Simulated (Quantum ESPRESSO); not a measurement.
# Zone-centre vibrations of CdTe

CdTe, cubic, space group F4̄3m (No. 216); a = 6.417 Å. Zone-centre modes computed with LDA in Quantum ESPRESSO (a plane-wave cutoff of 544 eV and 8 × 8 × 8 k-points), at the computed lattice constants. Each line is drawn with a width of 4 cm⁻¹, chosen for the plot; the lines are those of transverse modes, and the longitudinal ones of polar modes lie higher.

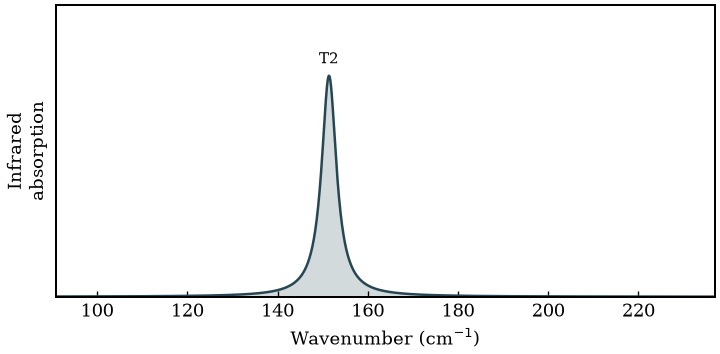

With two atoms in the primitive cell there are 3 optical modes. The two transverse ones lie at 151.4 cm⁻¹; the longitudinal one is lifted by its electric field.

Wall times in the study that this comes from, which may hold more runs than are used here (LDA, CdTe, 2 atoms, k-mesh 8×8×8, cutoff 40 Ry), on shared hosts:

| program | run | hardware | wall time |
| --- | --- | --- | --- |
| Quantum ESPRESSO's pw.x | SCF | 4 MPI ranks of Arm Neoverse V1 | 7.8 s |
| Quantum ESPRESSO's ph.x | phonons by linear response | 4 MPI ranks of Arm Neoverse V1 | 1.9 min |
| Quantum ESPRESSO's dynmat.x | zone-centre modes, IR and Raman | 1 thread of Arm Neoverse V1 | 0.45 s |

Each time is that of one step. Some steps read the files of earlier runs, which need not all be listed here.

[This study's Quantum ESPRESSO runs used version 7.5.]
